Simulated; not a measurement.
# The crystal structure of Rh₂Si

Rh₂Si in the orthorhombic space group Pnma, with a = 5.517 Å, b = 3.979 Å and c = 7.462 Å. The picture shows the structure after relaxing cell and atoms with RPBE.

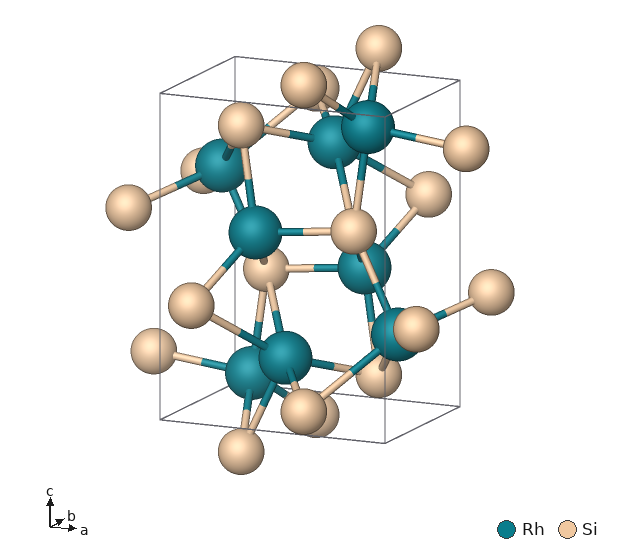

Thin lines mark the conventional cell. Atoms beyond the cell are drawn where they complete the neighbours of those inside.

Of the 8 Rh atoms in the cell, 4 have five Si neighbours, three at 2.50–2.51 Å and two at 2.84 Å, at the corners of a distorted square pyramid. The other 4 have four Si neighbours, 2.42–2.47 Å away. Each Si is bound to nine Rh. The bonds link all atoms into one three-dimensional net.

With 4 formula units in a cell of 163.8 Å³ the density is 9.49 g/cm³. Whether Rh₂Si takes this structure at room conditions isn't tested here.

Measured cost: 85 s on 8 threads of Arm Neoverse N1, shared host (cell relaxation, RPBE, SiRh2, 12 atoms, k-mesh 6×8×4, cutoff 420 eV).
